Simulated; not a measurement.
## Run report: Ag, single-point calculation

The run: single-point calculation of Ag (P6₃/mmc, 4 atoms in the cell). Method and program: DFT r2SCAN, scalar-relativistic, plane waves, PAW, no spin polarisation.

The structure derives from an entry of the Crystallography Open Database. It belongs to a series of runs on one base structure; here: the database's cell and atoms. Figures and captions count atoms from 1; the log counts them from 0 in places.

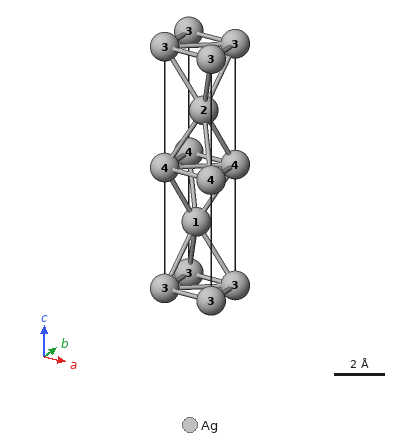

Figure 1. The input geometry (ball-and-stick view of the cell of the calculation, seen slightly off an axis; atoms are numbered from 1 in the order of the input). Near neighbours in the crystal (not all of them lie inside the picture): Ag has 12 Ag at 2.89 to 3.00 Å.

The input:
```yaml
crystal:
  lattice:
    - [2.8862, 0.0, 0.0]
    - [-1.4431, 2.4995225204, 0.0]
    - [0.0, 0.0, 10.0]
  atoms:
    - { symbol: Ag, position: [0.3333333333, 0.6666666667, 0.25] }
    - { symbol: Ag, position: [0.6666666667, 0.3333333333, 0.75] }
    - { symbol: Ag, position: [0.0, 0.0, 0.0] }
    - { symbol: Ag, position: [0.0, 0.0, 0.5] }
basis:
  ecutwfc: 500
kpoints:
  mp_grid: { grid: [18, 18, 4] }
hamiltonian:
  xc: r2scan
scf:
  occupations: { method: gaussian, width: 0.1 }
output:
  forces: true
  stress: true
  eigenvalues: true
  populations: true
```

Run on 1 thread of AMD EPYC (Zen 3), 192 GiB of memory available, shared host.

Command:
```bash
dft run input.yaml --threads 1 --pin off --max-ram 2560MiB --backend cpu --events-out ev --progress --plain --runs-dir out
```

Log:
```
Engine: dft, x86_64-unknown-linux-gnu
Pseudopotentials: kind: paw
Pseudopotential: Ag, paw, valence charge 19, recommended cutoff 500 eV (meta_gga), Ag.paw
Functional definition: r2SCAN
  parameter k0 = 0.174
  parameter k1 = 0.065
  parameter a1 = 4.9479
  exchange = r2scan_x(k0 = k0, k1 = k1, a1 = a1)
  correlation = r2scan_c
Crystal: 4 atoms, lattice volume = 72.141 Å³
Basis set: ecut = 500 eV, 1801 PW (Γ), exchange–correlation on 96×96×300 points (64 copies of the dense FFT grid, shifted against one another)
Bands: 46, of which v1, the nominal top of the filled ones, is band 38 counted from 1 (37 counted from 0)
Symmetry: 24 space group operations
Space group: P63/mmc (ITA 194), of the structure as read, at distance tolerance 4.2e-5 Å
k-points: 111 of 1296
Non-local potential: Ag, projectors of the file, l = 0: 3, l = 1: 2, l = 2: 2, l = 3: 1
PAW form: soft (Blöchl's): semilocal exchange-correlation on the pseudo side does not see the compensation charge
PAW frozen core: Ag, regenerated for the run's functional (the file was generated under x = pbe(κ = 0.804, μ = 0.2195149727645171), c = pbe(β = 0.06672455060314922))
PAW one-centre angular grid: Ag, 590 points (default); XC on 160 Gauss nodes
Initial density: superposition of atomic densities (neutral atoms: chi_scale 0, normalization atom), corrected by the library's trained network
Initial wavefunctions: pseudopotential atomic-orbital guess
Functional: x = r2scan, c = r2scan; τ floored in thin density (d = 2e-4 eV/Å³)
SCF iter   1: F=—  HF=-30415.707656 eV  |F-HF|=—  |Δ(HF+E_count)|=         —  Δρ=1.10e-2  dr2=8.40e-2  dr2_τ=2.25e-3  ethr=1.77e-3  ⟨swp⟩=5.7  Hψ=16522  notcnv=0  defer=123
preconditioner: auto → Kerker (q_TF=auto, 2.752 Å⁻¹)  [metal: Δε(μ)=0.038 eV  Ē_g=11.592 eV  σ=0.100 eV  W_gap=0.21  n_scr=26 (ndim 8)  ℏωp=29.0 eV  f_vac=0.000  D(μ)=1.43/eV (n_scr^D=6)]
SCF iter   2: F=—  HF=-30415.690835 eV  |F-HF|=—  |Δ(HF+E_count)|=   1.68e-2  Δρ=5.41e-3  dr2=1.51e-2  dr2_τ=1.92e-3  ethr=1.11e-4  ⟨swp⟩=2.2  Hψ=8260  notcnv=0  defer=141
SCF iter   3: F=—  HF=-30415.691213 eV  |F-HF|=—  |Δ(HF+E_count)|=   3.78e-4  Δρ=1.96e-3  dr2=2.50e-3  dr2_τ=7.92e-5  ethr=1.98e-5  ⟨swp⟩=1.0  Hψ=4832  notcnv=0  defer=141
SCF iter   4: F=—  HF=-30415.691330 eV  |F-HF|=—  |Δ(HF+E_count)|=   1.17e-4  Δρ=4.90e-4  dr2=8.75e-5  dr2_τ=1.13e-5  ethr=3.29e-6  ⟨swp⟩=2.0  Hψ=7081  notcnv=0  defer=141
SCF iter   5: F=—  HF=-30415.691454 eV  |F-HF|=—  |Δ(HF+E_count)|=   1.24e-4  Δρ=9.93e-5  dr2=7.03e-6  dr2_τ=3.78e-7  ethr=1.15e-7  ⟨swp⟩=2.2  Hψ=8016  notcnv=0  defer=141
SCF iter   6: F=—  HF=-30415.691470 eV  |F-HF|=—  |Δ(HF+E_count)|=   1.55e-5  Δρ=2.95e-5  dr2=5.33e-7  dr2_τ=1.79e-8  ethr=9.25e-9  ⟨swp⟩=2.0  Hψ=7293  notcnv=0  defer=141
SCF iter   7: F=—  HF=-30415.691471 eV  |F-HF|=—  |Δ(HF+E_count)|=   9.38e-7  Δρ=1.52e-5  dr2=1.34e-7  dr2_τ=1.02e-8  ethr=1.32e-10  ⟨swp⟩=9.4  Hψ=22740  notcnv=0
SCF iter   8: F=-30415.691471 eV  HF=-30415.691471 eV  |F-HF|=7.13e-9  |Δ(HF+E_count)|=   8.80e-8  Δρ=5.76e-6  dr2=2.06e-8  dr2_τ=7.31e-10  ethr=1.32e-10  ⟨swp⟩=4.0  Hψ=16319  notcnv=0
SCF 1 converged in 8 iterations: F = -30415.691471 eV  dr2 = 2.06e-8
  greatest PAW one-centre occupation: 1.001 electrons in one spin orbital (limit 2), on the Ag atom at site 2 (counted from 0), in its partial waves of l = 1
SCF converged after 8 iterations
Free energy (F): -30415.691471 eV
Harris-Foulkes:  -30415.691471 eV  (|F-HF|=7.13e-9)
Internal energy: -30415.683982 eV  (E = F + TS)
E sigma→0 (E₀):  -30415.687726 eV
Entropy (-TS):   -0.007489 eV (-1.872 meV/atom)
Fermi energy:    16.129952 eV
--- Per-component energies (eV) ---
  E_band       = -1098.962093
  E_kinetic    = 2110.585452
  E_local      = -9155.027818  (includes V_loc(G=0)·N_el)
  E_nonlocal   = 325.768154
  E_hartree    = 4152.048213
  E_xc         = -712.518157
  E_vxc        = -1049.785172  (∫ρ·V_xc dr)
  E_paw        = -15690.139354  (= ΣΔE_a)
  E_vpaw       = -1710.277555  (= ΣTr[D̂ρ^β])
  E_aug_tail   = 0.000246  (compensation charges beyond the density's cutoff)
  E_vtau       = 75.665029  (kinetic-family band-sum trace: ∫τ·v_τ [+ j·A + Jᵃ·Aᵃ] dr)
  E_ewald      = -11444.363474
  E_core_change = -2.037243  (= ΣΔE_core)
  E_smearing   = -0.007489  (= −TS)
  E_closure    = 0.000000  (closes the sum)
  Σ components = -30415.691471   (vs F -30415.691471, Δ=0.00e0)
--- Forces (eV/Å), atoms counted from 1 ---
  atom   1  Ag     0.00000000    -0.00000000     0.00000000
  atom   2  Ag    -0.00000000     0.00000000     0.00000000
  atom   3  Ag     0.00000000    -0.00000000    -0.00000000
  atom   4  Ag    -0.00000000    -0.00000000     0.00000000
  max |Σ_I F_I| component: 2.31e-18 eV/Å
--- Stress (GPa, compression-positive) ---
       -1.685958      -0.000000       0.000000
       -0.000000      -1.685958       0.000000
        0.000000       0.000000      -6.393123
  P = ⅓ Tr σ = -3.2550 GPa (-32.550 kbar)
--- Band table (eV; the first three rows and the last of 111) ---
  k-point 0: bands = ["-78.4095", "-78.4055", "-78.4034", "-78.3994", "-41.0658", "-41.0117", "-41.0098", "-40.9658", "-40.9658", "-40.9598", "-40.9598", "-40.9575", "-40.9575", "-40.9552", "-40.9514", "-40.9514", "8.5936", "9.6733", "9.6955", "9.6964", "10.9395", "11.1788", "11.1788", "11.2106", "11.2106", "11.3160", "11.3160", "11.3581", "11.3581", "11.4508", "11.4545", "12.0439", "12.0439", "12.3295", "12.3295", "12.4422", "12.4422", "12.7605", "12.7605", "15.5638", "18.7363", "25.9782", "25.9840", "32.1326", "32.3307", "33.2804"]
  k-point 1: bands = ["-78.4092", "-78.4066", "-78.4023", "-78.3998", "-41.0617", "-41.0319", "-40.9895", "-40.9653", "-40.9653", "-40.9616", "-40.9616", "-40.9595", "-40.9557", "-40.9557", "-40.9520", "-40.9520", "8.7008", "9.4039", "9.6911", "9.7671", "10.9293", "11.0234", "11.1916", "11.1916", "11.2204", "11.2204", "11.3037", "11.3037", "11.3401", "11.3401", "12.0746", "12.0746", "12.2524", "12.2524", "12.3256", "12.5277", "12.5277", "12.7291", "12.7291", "14.7970", "19.6938", "23.7067", "28.2663", "31.8203", "32.3953", "32.7834"]
  k-point 2: bands = ["-78.4081", "-78.4081", "-78.4008", "-78.4008", "-41.0497", "-41.0497", "-40.9715", "-40.9715", "-40.9638", "-40.9638", "-40.9638", "-40.9638", "-40.9535", "-40.9535", "-40.9535", "-40.9535", "9.0014", "9.0014", "9.7348", "9.7348", "10.9234", "10.9234", "11.2188", "11.2188", "11.2188", "11.2188", "11.3054", "11.3054", "11.3054", "11.3054", "12.1522", "12.1522", "12.1522", "12.1522", "12.6434", "12.6434", "12.6434", "12.6434", "13.5066", "13.5066", "21.5582", "21.5582", "30.3683", "30.3683", "32.5359", "32.5359"]
  k-point 110: bands = ["-78.3919", "-78.3919", "-78.3898", "-78.3898", "-41.0641", "-41.0641", "-41.0563", "-41.0563", "-41.0517", "-41.0517", "-41.0434", "-41.0434", "-40.9875", "-40.9875", "-40.9858", "-40.9858", "10.3459", "10.3459", "10.6180", "10.6180", "10.8360", "10.8360", "10.9306", "10.9306", "11.2685", "11.2685", "11.2763", "11.2763", "11.7892", "11.7892", "12.0554", "12.0554", "12.6435", "12.6435", "12.7316", "12.7316", "19.9544", "19.9544", "19.9895", "19.9895", "20.2795", "20.2795", "23.1270", "23.1270", "23.5090", "23.5090"]
--- Löwdin populations: 4 sites ---
  site symbol       q [e]
     0     Ag     18.8945
     1     Ag     18.8945
     2     Ag     18.8942
     3     Ag     18.8942
  spilling = 0.005561 (of n_electrons = 76.000000)
```

File populations.tsv:
```
# site	symbol	l	j	q
# orbitals = lowdin
# n_electrons = 76.000000
# spilling = 0.005561
0	Ag	0_4S	-	1.993997
0	Ag	0_5S	-	1.012764
0	Ag	1_4P	-	5.998491
0	Ag	2_4D	-	9.889288
1	Ag	0_4S	-	1.993997
1	Ag	0_5S	-	1.012764
1	Ag	1_4P	-	5.998491
1	Ag	2_4D	-	9.889288
2	Ag	0_4S	-	1.993986
2	Ag	0_5S	-	1.012236
2	Ag	1_4P	-	5.998471
2	Ag	2_4D	-	9.889465
3	Ag	0_4S	-	1.993986
3	Ag	0_5S	-	1.012236
3	Ag	1_4P	-	5.998471
3	Ag	2_4D	-	9.889465
```

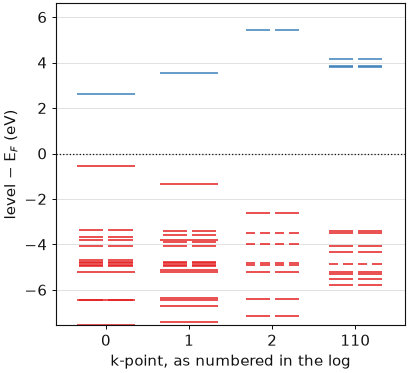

Figure 2. Kohn–Sham levels near the Fermi level (dotted) at the few k-points that the log prints; levels within 0.02 eV of each other stand side by side. The system is metallic on the full mesh.

Summary:

```csv
quantity,value
outcome,converged
space group (tolerance 0.01 Å),P6₃/mmc (194)
electrons treated,76
free energy,−30415.6915 eV
Fermi energy,16.130 eV
gap on the k-point mesh,none (metallic)
pressure,−3.26 GPa
largest force (length of the vector),under 0.001 eV/Å
wall time,77 s
peak memory,0.77 GiB
```
